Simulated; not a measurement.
# Phonons of Cu

Copper (Cu), cubic, space group Fm3̄m (No. 225), a = 3.564 Å. Frequencies computed with PBE+D3(BJ) by density-functional perturbation theory on 4 × 4 × 4 wavevectors (a plane-wave cutoff of 420 eV and 24 × 24 × 24 k-points), at the computed lattice constants.

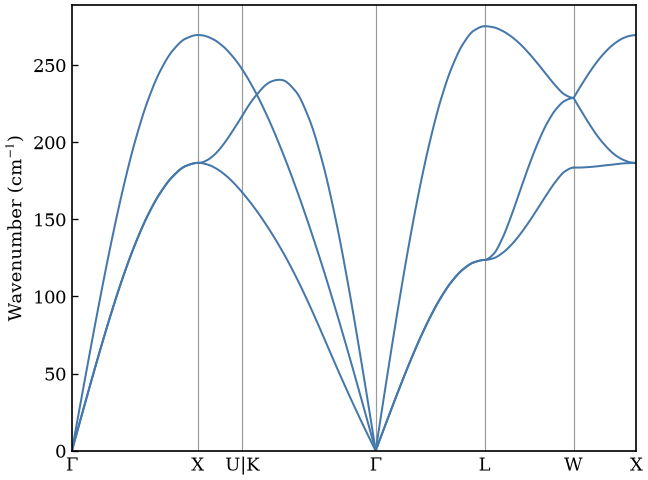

One atom in the primitive cell leaves just the three acoustic branches. The highest frequency on these lines is 275 cm⁻¹, at L. Along Γ–X, for example, the two lowest branches coincide: they are the transverse acoustic pair, which reaches 187 cm⁻¹ at X.

| point | frequencies (cm⁻¹) |
| --- | --- |
| Γ | 0.0 (3×) |
| X | 187 (2×), 270 |
| U, K | 168, 217, 247 |
| L | 124 (2×), 275 |
| W | 184, 229 (2×) |

The run (DFPT phonons, PBE+D3(BJ), Cu, 1 atom, k-mesh 24×24×24, cutoff 420 eV, q-mesh 4×4×4) took 4.9 min on 4 threads of Arm Neoverse V2, shared host.
